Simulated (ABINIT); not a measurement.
```
CELL_PARAMETERS angstrom
4.80711 0.00000 0.00000
0.00000 4.80711 0.00000
0.00000 0.00000 4.80711
ATOMIC_POSITIONS crystal
Ca 0.00000 0.00000 0.00000
Ca 0.50000 0.50000 0.00000
Ca 0.50000 0.00000 0.50000
Ca 0.00000 0.50000 0.50000
O 0.50000 0.00000 0.00000
O 0.00000 0.50000 0.00000
O 0.00000 0.00000 0.50000
O 0.50000 0.50000 0.50000
```

Space group Fm-3m; a structure from a database of computed crystals, not necessarily the ambient phase.

Theory: ABINIT, ABINIT Kohn-Sham DFT of a periodic cell, r2SCAN, JTH PAW PBE v2.0.

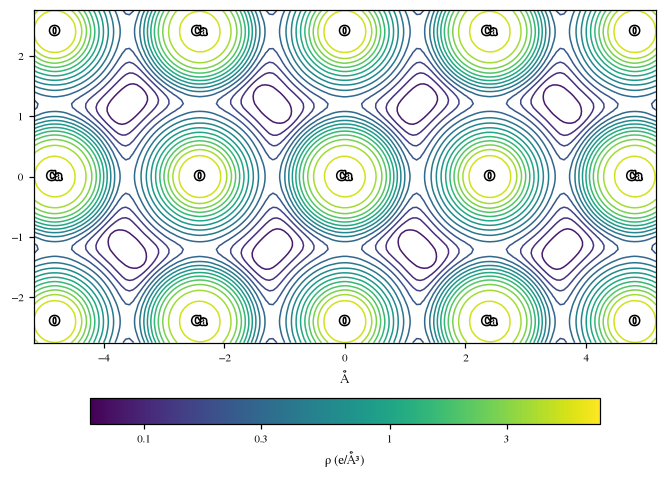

CaO. Valence electron density on the (010) plane of the conventional cell.

In a PAW calculation such maps are meaningful between the atoms, not at the nuclei.

**Read the bonding off the picture.**

The plane passes through Ca and O nuclei. Ca–O (2.40 Å): the density is about 0.25 e/Å³ at the midpoint. Between the atoms the lowest density in this plane is 0.06 e/Å³.

**Does the calculation give a band gap?**

It is gapped, with a Kohn–Sham gap of 4.2 eV on the k-point mesh, an upper bound to the gap of this method.

Time and hardware: the r2SCAN single point behind this (2 atoms in its input) needed 2 min on one thread of Arm Neoverse V2. The command was `abinit run.abi > log 2>&1`. The host was shared with other jobs.
